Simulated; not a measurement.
# AlP (triplet): one geometry, many settings at distance Al1–P2 = 3.060 Å

Aim: run AlP (triplet) at one geometry under a spread of methods and options, and see what each costs and gives.

Program: an electronic-structure code, Gaussian basis. Level of theory: the settings change from run to run. These are calculated values, not measurements.

19 further runs of the same task are left out: 1 for a known fault of the program, 11 that didn't finish, 7 set aside as unsound or not needed.

## (1) The geometry

The geometry derives from a PBE0/def2-TZVP stationary point (not a proven minimum). One bond is set to the value named and the two fragments are kept rigid.

2 atoms, charge 0, spin multiplicity 3.

Atoms are counted from 1 here; the program's logs count them from 0.

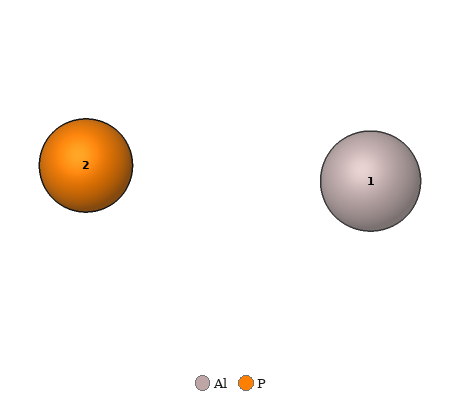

The structure; aluminium light grey, phosphorus orange; atoms are numbered from 1 in the order of the file.

As a file:

```xyz
2
charge 0, multiplicity 3
Al    0.00000    0.00000    0.00000
P     0.00000    0.00000    3.06000
```

## (2) NEVPT2(2,3)/def2-SVP

Contents of in.yaml:

```yaml
crystal:
  periodic: [false, false, false]
  atoms:
    - {symbol: Al, position_ang: [0.000000, 0.000000, 0.000000]}
    - {symbol: P, position_ang: [0.000000, 0.000000, 3.060000]}
basis:
  gaussian: {orbitals: def2-SVP}
magnetization: {spin_polarized: false, initial_magnetization: 2}
correlation: {method: sc_nevpt2, electrons: outside_noble_gas, active_space: {window: {electrons: 2, orbitals: 3}, states: [{multiplicity: 3, weights: [1, 0.5]}]}}
```

Command:

```
$ dft run in.yaml --threads 1 --pin off --events-out ev --progress --plain --max-ram 2393MiB
```

What it wrote:

```text
Functional definition: HF
  name "HF"
  cite "Fock, Z. Phys. 61, 126 (1930) doi:10.1007/BF01340294"
  parent pbe
  exchange = exact_x
  correlation = 0
517 factors; integrals over basis functions are off by at most 1.7e-7 eV
mean field evaluation 1: about -15847.0727 eV, gradient 8.0e0 eV
mean field evaluation 2: about -15847.0841 eV, gradient 8.0e0 eV
mean field evaluation 4: about -15847.6814 eV, gradient 2.2e0 eV
mean field evaluation 8: about -15847.7347 eV, gradient 1.7e-1 eV
mean field evaluation 16: about -15845.8807 eV, gradient 7.9e0 eV
mean field evaluation 32: about -15847.1861 eV, gradient 1.4e0 eV
mean field evaluation 64: about -15845.3278 eV, gradient 1.0e1 eV
mean field -15847.73523875 eV, -582.3935280434 hartree, gradient 2.8e-6 eV, S^2 2.000000; 9 other end points of the search recorded, 0 dependent functions left out
reference -15847.73523875 eV, -582.3935280434 hartree; 15, 13 occupied and 21, 23 virtual orbitals, 517 factors
state -15847.46542639 eV, -582.3836126221 hartree
state -15844.11819438 eV, -582.2606041146 hartree
state -15847.46542639 eV, -582.3836126221 hartree; corrected -15850.81734386 eV, -582.5067933169 hartree
state -15844.11819438 eV, -582.2606041146 hartree; corrected -15847.74425919 eV, -582.3938595385 hartree
Total energy: -15849.79298230 eV, -582.4691487241 hartree
```

Run time: 1.7 s. Hardware: 1 thread of Arm Neoverse V1, shared host.

From the report: 4 determinants; active occupations (of the averaged states) 1.00, 0.67, 0.33.

## (3) BCCD(T) on UHF/STO-3G

Contents of in.yaml:

```yaml
crystal:
  periodic: [false, false, false]
  atoms:
    - {symbol: Al, position_ang: [0.000000, 0.000000, 0.000000]}
    - {symbol: P, position_ang: [0.000000, 0.000000, 3.060000]}
basis:
  gaussian: {orbitals: STO-3G}
magnetization: {spin_polarized: true, initial_magnetization: 2}
correlation: {method: bccd_t, electrons: all}
scf: {lower_state_search: off}
```

Same command.

What it wrote, cut to the lines that bear on the results:

```text
Functional definition: HF
  name "HF"
  cite "Fock, Z. Phys. 61, 126 (1930) doi:10.1007/BF01340294"
  parent pbe
[...]
184 factors; integrals over basis functions are off by at most 1.6e-5 eV
[...]
mean field -15667.09334153 eV, -575.7550607640 hartree, gradient 1.9e-6 eV, S^2 2.590512; 0 other end points of the search recorded, 0 dependent functions left out
reference -15667.09334153 eV, -575.7550607640 hartree; 15, 13 occupied and 3, 5 virtual orbitals, 184 factors
second order -0.67506356 eV of doubles, -0.00000000 eV of singles
cycle   1  -0.90729346 eV  change   -2.3e-1 eV  update   6.4e-2
[...]
cycle  16  -1.36681266 eV  change   -5.5e-6 eV  update   9.3e-6
perturbative correction -0.02060243 eV, -0.0007571254 hartree
Total energy: -15668.48075662 eV, -575.8060473280 hartree
Checks for a lower state left out: stability, starts, cluster_reference, orbital_swaps, neighbouring_geometries, increment
```

Run time: 0.51 s. Hardware: 1 thread of Arm Neoverse V1, shared host.

From the report: ⟨S²⟩ of the determinant 2.591 (pure triplet: 2.00); correlation -1.3874 eV; largest double amplitude 0.25. The determinant is far from a pure spin state, so its energy mixes those of several spin states (harmless only where they are near-degenerate, as at dissociation).

## (4) NEVPT4(SD)(2,6)/6-31G

Contents of in.yaml:

```yaml
crystal:
  periodic: [false, false, false]
  atoms:
    - {symbol: Al, position_ang: [0.000000, 0.000000, 0.000000]}
    - {symbol: P, position_ang: [0.000000, 0.000000, 3.060000]}
basis:
  gaussian: {orbitals: 6-31G}
magnetization: {spin_polarized: false, initial_magnetization: 2}
correlation: {method: fic_nevpt4_sd, electrons: outside_noble_gas, active_space: {window: {electrons: 2, orbitals: 6}, states: [{multiplicity: 3, weights: [1, 0.5, 1]}]}}
```

Same command.

What it wrote, cut to the lines that bear on the results:

```text
Functional definition: HF
  name "HF"
  cite "Fock, Z. Phys. 61, 126 (1930) doi:10.1007/BF01340294"
  parent pbe
[...]
493 factors; integrals over basis functions are off by at most 7.2e-8 eV
[...]
mean field -15851.85432363 eV, -582.5449016206 hartree, gradient 8.4e-7 eV, S^2 2.000000; 7 other end points of the search recorded, 0 dependent functions left out
reference -15851.85432363 eV, -582.5449016206 hartree; 15, 13 occupied and 11, 13 virtual orbitals, 493 factors
state -15851.22677933 eV, -582.5218397929 hartree
state -15848.95607711 eV, -582.4383930256 hartree
state -15848.95607711 eV, -582.4383930256 hartree
state -15851.22677933 eV, -582.5218397929 hartree; corrected -15853.89633026 eV, -582.6199439800 hartree
state -15848.95607711 eV, -582.4383930256 hartree; corrected -15850.70419770 eV, -582.5026352725 hartree
state -15848.95607711 eV, -582.4383930256 hartree; corrected -15850.70419770 eV, -582.5026352725 hartree
an earlier search ended where averaged states of different weights were degenerate, so these states were given the mean of their weights and the orbitals were optimised with it
Total energy: -15851.98105073 eV, -582.5495587555 hartree
```

Run time: 1.2 s. Hardware: 1 thread of Arm Neoverse V1, shared host.

From the report: 18 determinants; active occupations (of the averaged states) 0.70, 0.70, 0.30, 0.30, 0.00, 0.00.

## (5) NEVPT4(SD)(2,4)/6-31G

Contents of in.yaml:

```yaml
crystal:
  periodic: [false, false, false]
  atoms:
    - {symbol: Al, position_ang: [0.000000, 0.000000, 0.000000]}
    - {symbol: P, position_ang: [0.000000, 0.000000, 3.060000]}
basis:
  gaussian: {orbitals: 6-31G, point_charges: [{charge: -0.50, position_ang: [4.313, 0.968, -0.668]}]}
magnetization: {spin_polarized: false, initial_magnetization: 2}
correlation: {method: fic_nevpt4_sd, electrons: outside_noble_gas, active_space: {window: {electrons: 2, orbitals: 4}}}
```

Same command.

What it wrote:

```text
Functional definition: HF
  name "HF"
  cite "Fock, Z. Phys. 61, 126 (1930) doi:10.1007/BF01340294"
  parent pbe
  exchange = exact_x
  correlation = 0
278 factors; integrals over basis functions are off by at most 1.2e-4 eV
mean field evaluation 1: about -15849.8097 eV, gradient 1.0e1 eV
mean field evaluation 2: about -15849.8106 eV, gradient 1.0e1 eV
mean field evaluation 4: about -15850.9972 eV, gradient 1.8e0 eV
mean field evaluation 8: about -15851.1987 eV, gradient 2.1e-1 eV
mean field evaluation 16: about -15851.2015 eV, gradient 6.9e-3 eV
mean field evaluation 32: about -15851.9783 eV, gradient 7.7e-1 eV
mean field evaluation 64: about -15851.9640 eV, gradient 2.2e0 eV
mean field -15852.05069833 eV, -582.5521182576 hartree, gradient 1.4e-6 eV, S^2 2.000000; 9 other end points of the search recorded, 0 dependent functions left out
reference -15852.05069833 eV, -582.5521182576 hartree; 15, 13 occupied and 11, 13 virtual orbitals, 278 factors
state -15852.09240585 eV, -582.5536509810 hartree
state -15852.09240585 eV, -582.5536509810 hartree; corrected -15853.99386338 eV, -582.6235282561 hartree
Total energy: -15853.99386338 eV, -582.6235282561 hartree
```

It took 0.75 s on 1 thread of Arm Neoverse V1, shared host.

From the report: 16 determinants; active occupations 1.00, 1.00, 0.00, 0.00.

## (6) CISD/cc-pVDZ

Contents of in.yaml:

```yaml
crystal:
  periodic: [false, false, false]
  atoms:
    - {symbol: Al, position_ang: [0.000000, 0.000000, 0.000000]}
    - {symbol: P, position_ang: [0.000000, 0.000000, 3.060000]}
basis:
  gaussian: {orbitals: cc-pVDZ}
magnetization: {spin_polarized: false, initial_magnetization: 2}
correlation: {active_space: {ras: {orbitals: [3, 2, 21], electrons: 8, max_holes: 2, max_particles: 2}, fixed_orbitals: true}}
```

Launched as before.

What it wrote:

```text
Functional definition: HF
  name "HF"
  cite "Fock, Z. Phys. 61, 126 (1930) doi:10.1007/BF01340294"
  parent pbe
  exchange = exact_x
  correlation = 0
374 factors; integrals over basis functions are off by at most 7.3e-4 eV
mean field evaluation 1: about -15850.7590 eV, gradient 1.0e1 eV
mean field evaluation 2: about -15850.7767 eV, gradient 1.0e1 eV
mean field evaluation 4: about -15851.8500 eV, gradient 2.0e0 eV
mean field evaluation 8: about -15852.0655 eV, gradient 7.4e-1 eV
mean field evaluation 16: about -15852.0844 eV, gradient 1.6e-5 eV
mean field evaluation 32: about -15853.0693 eV, gradient 1.8e-6 eV
mean field evaluation 64: about -15852.0843 eV, gradient 3.8e-2 eV
mean field -15853.06925156 eV, -582.5895493985 hartree, gradient 2.5e-6 eV, S^2 2.000000; 7 other end points of the search recorded, 0 dependent functions left out
reference -15853.06925156 eV, -582.5895493985 hartree; 15, 13 occupied and 21, 23 virtual orbitals, 374 factors
state -15856.98841566 eV, -582.7335760226 hartree
Total energy: -15856.98841566 eV, -582.7335760226 hartree
```

It took 1.4 s on 1 thread of Arm Neoverse V1, shared host.

From the report: 9,528 determinants.

## (7) NEVPT4(SD)(6,6)/6-31G

Contents of in.yaml:

```yaml
crystal:
  periodic: [false, false, false]
  atoms:
    - {symbol: Al, position_ang: [0.000000, 0.000000, 0.000000]}
    - {symbol: P, position_ang: [0.000000, 0.000000, 3.060000]}
basis:
  gaussian: {orbitals: 6-31G}
magnetization: {spin_polarized: false, initial_magnetization: 2}
correlation: {method: fic_nevpt4_sd, electrons: outside_noble_gas, active_space: {window: {electrons: 6, orbitals: 6}, states: [{multiplicity: 3, weights: [0.5, 1]}]}}
scf: {lower_state_search: full}
```

The command is unchanged.

What it wrote, cut to the lines that bear on the results:

```text
Functional definition: HF
  name "HF"
  cite "Fock, Z. Phys. 61, 126 (1930) doi:10.1007/BF01340294"
  parent pbe
[...]
493 factors; integrals over basis functions are off by at most 7.2e-8 eV
[...]
mean field -15851.85432363 eV, -582.5449016206 hartree, gradient 8.4e-7 eV, S^2 2.000000; 12 other end points of the search recorded, 0 dependent functions left out
reference -15851.85432363 eV, -582.5449016206 hartree; 15, 13 occupied and 11, 13 virtual orbitals, 493 factors
state -15852.73745490 eV, -582.5773560963 hartree
state -15852.24379053 eV, -582.5592142652 hartree
state -15852.73745490 eV, -582.5773560963 hartree; corrected -15853.91421681 eV, -582.6206012989 hartree
state -15852.24379053 eV, -582.5592142652 hartree; corrected -15853.33485985 eV, -582.5993103233 hartree
Total energy: -15853.52797884 eV, -582.6064073152 hartree
```

Run time: 2.8 s. Hardware: 1 thread of Arm Neoverse V1, shared host.

From the report: 200 determinants; active occupations (of the averaged states) 1.95, 1.39, 1.26, 1.00, 0.29, 0.10.

## (8) CCSD(T) on ROHF/6-31G

Contents of in.yaml:

```yaml
crystal:
  periodic: [false, false, false]
  atoms:
    - {symbol: Al, position_ang: [0.000000, 0.000000, 0.000000]}
    - {symbol: P, position_ang: [0.000000, 0.000000, 3.060000]}
basis:
  gaussian: {orbitals: 6-31G}
magnetization: {spin_polarized: false, initial_magnetization: 2}
correlation: {method: ccsd_t, electrons: outside_noble_gas}
scf: {lower_state_search: off}
output: {forces: true}
```

Launched as before.

What it wrote, cut to the lines that bear on the results:

```text
Functional definition: HF
  name "HF"
  cite "Fock, Z. Phys. 61, 126 (1930) doi:10.1007/BF01340294"
  parent pbe
[...]
278 factors; integrals over basis functions are off by at most 1.2e-4 eV
[...]
mean field -15851.85430297 eV, -582.5449008614 hartree, gradient 8.0e-7 eV, S^2 2.000000; 1 other end points of the search recorded, 0 dependent functions left out
10 core orbitals not correlated: weight in the atoms' cores, before any rotation towards them, 1.000 or more for the frozen orbitals, at most 0.000 for the correlated occupied ones
reference -15851.85430297 eV, -582.5449008614 hartree; 5, 3 occupied and 11, 13 virtual orbitals, 278 factors
second order -1.39439423 eV of doubles, -0.02053496 eV of singles
cycle   1  -1.79827896 eV  change   -3.8e-1 eV  update   9.1e-2
[...]
cycle  18  -2.10570890 eV  change    1.0e-7 eV  update   2.4e-7
perturbative correction -0.04463945 eV, -0.0016404697 hartree
[...]
Total energy: -15854.00465132 eV, -582.6239247059 hartree
Atom 0 at     0.000000     0.000000     0.000000 Å, force    -0.000000     0.000000     0.917674 eV/Å
Atom 1 at     0.000000     0.000000     3.060000 Å, force     0.000000    -0.000000    -0.917674 eV/Å
Dipole moment:     0.000000     0.000000    -0.725902 e Å
Checks for a lower state left out: starts, cluster_reference, orbital_swaps, neighbouring_geometries, increment
```

Run time: 0.63 s. Hardware: 1 thread of Arm Neoverse V1, shared host.

From the report: correlation -2.1503 eV; T1 0.041; largest double amplitude 0.15.

## (9) MP2 on ROHF/aug-cc-pVDZ

Contents of in.yaml:

```yaml
crystal:
  periodic: [false, false, false]
  atoms:
    - {symbol: Al, position_ang: [0.000000, 0.000000, 0.000000]}
    - {symbol: P, position_ang: [0.000000, 0.000000, 3.060000]}
basis:
  gaussian: {orbitals: aug-cc-pVDZ, fitting: {mean_field: def2-universal-jkfit}}
magnetization: {spin_polarized: false, initial_magnetization: 2}
correlation: {method: mp2, electrons: valence}
output: {forces: true}
```

Same command.

What it wrote, cut to the lines that bear on the results:

```text
Functional definition: HF
  name "HF"
  cite "Fock, Z. Phys. 61, 126 (1930) doi:10.1007/BF01340294"
  parent pbe
[...]
256 factors; integrals over basis functions are off by at most 1.9e-1 eV
[...]
mean field -15853.18384001 eV, -582.5937604465 hartree, gradient 2.1e-6 eV, S^2 2.000000; 7 other end points of the search recorded, 0 dependent functions left out
[...]
10 core orbitals not correlated: weight in the atoms' cores, before any rotation towards them, 1.000 or more for the frozen orbitals, at most 0.000 for the correlated occupied ones
reference -15853.18384001 eV, -582.5937604465 hartree; 5, 3 occupied and 39, 41 virtual orbitals, 256 factors
second order -3.41203765 eV of doubles, -0.08363577 eV of singles
[...]
Total energy: -15856.67951344 eV, -582.7222240756 hartree
Atom 0 at     0.000000     0.000000     0.000000 Å, force    -0.000000     0.000000     1.580786 eV/Å
Atom 1 at     0.000000     0.000000     3.060000 Å, force     0.000000    -0.000000    -1.580786 eV/Å
Dipole moment:     0.000000    -0.000000    -0.810497 e Å
```

Run time: 2.5 s. Hardware: 1 thread of Arm Neoverse V1, shared host.

## (10) BCCD/aug-cc-pVDZ

Contents of in.yaml:

```yaml
crystal:
  periodic: [false, false, false]
  atoms:
    - {symbol: Al, position_ang: [0.000000, 0.000000, 0.000000]}
    - {symbol: P, position_ang: [0.000000, 0.000000, 3.060000]}
basis:
  gaussian: {orbitals: aug-cc-pVDZ}
magnetization: {spin_polarized: true, initial_magnetization: 2}
hamiltonian: {xc: {name: B3LYP}}
correlation: {method: bccd, electrons: outside_noble_gas}
scf: {lower_state_search: full}
```

The command is unchanged.

What it wrote, cut to the lines that bear on the results:

```text
Functional definition: B3LYP
  name "B3LYP"
  cite "Stephens, Devlin, Chabalowski & Frisch, J. Phys. Chem. 98, 11623 (1994) doi:10.1021/j100096a001"
  cite "Becke, Phys. Rev. A 38, 3098 (1988) doi:10.1103/PhysRevA.38.3098"
  cite "Lee, Yang & Parr, Phys. Rev. B 37, 785 (1988) doi:10.1103/PhysRevB.37.785"
  cite "Vosko, Wilk & Nusair, Can. J. Phys. 58, 1200 (1980) doi:10.1139/p80-159"
[...]
553 factors; integrals over basis functions are off by at most 4.1e-4 eV
[...]
mean field -15883.85274755 eV, -583.7208220103 hartree, gradient 2.7e-6 eV, S^2 2.017070; 8 other end points of the search recorded, 0 dependent functions left out
10 core orbitals not correlated: weight in the atoms' cores, before any rotation towards them, 1.000 or more for the frozen orbitals, at most 0.000 for the correlated occupied ones
reference -15853.01614487 eV, -582.5875977638 hartree; 5, 3 occupied and 39, 41 virtual orbitals, 553 factors
second order -3.56530629 eV of doubles, -0.16789355 eV of singles
cycle   1  -4.23312025 eV  change   -5.0e-1 eV  update   8.6e-2
[...]
cycle  14  -4.51184791 eV  change    4.4e-7 eV  update   6.6e-6
Total energy: -15857.52799279 eV, -582.7534051164 hartree
```

Run time: 8.5 s. Hardware: 1 thread of Arm Neoverse V1, shared host.

From the report: ⟨S²⟩ of the determinant 2.017 (pure triplet: 2.00); correlation -4.5118 eV; largest double amplitude 0.09.

## (11) The runs in one table

Where basis and cores are those of an earlier FCI/6-31G run (-15854.0275 eV), and the state is the same kind, the miss against it is given.

```tsv
level	correlated	functions	energy (eV)	from FCI (meV)	time
NEVPT2(2,3)/def2-SVP (mean of several states)	outside noble gas	36	-15849.7930		1.7 s
BCCD(T) on UHF/STO-3G	all	18	-15668.4808		0.51 s
NEVPT4(SD)(2,6)/6-31G (mean of several states)	outside noble gas	26	-15851.9811		1.2 s
NEVPT4(SD)(2,4)/6-31G (beside a point charge)	outside noble gas	26	-15853.9939		0.75 s
CISD/cc-pVDZ	valence	36	-15856.9884		1.4 s
NEVPT4(SD)(6,6)/6-31G (mean of several states)	outside noble gas	26	-15853.5280		2.8 s
CCSD(T) on ROHF/6-31G	outside noble gas	26	-15854.0047	22.8	0.63 s
MP2 on ROHF/aug-cc-pVDZ	valence	54	-15856.6795		2.5 s
BCCD/aug-cc-pVDZ (on B3LYP orbitals)	outside noble gas	54	-15857.5280		8.5 s
```

## (12) Results

| quantity | value |
| --- | --- |
| runs | 9 |
| quickest | BCCD(T) on UHF/STO-3G, 0.51 s |
| slowest | BCCD/aug-cc-pVDZ (on B3LYP orbitals), 8.5 s |

What this shows: Total energies in different bases, with other cores or another treatment of relativity can't be set against each other. BCCD/aug-cc-pVDZ (on B3LYP orbitals) took 17 times as long as BCCD(T) on UHF/STO-3G; the jobs differ in more than the method.
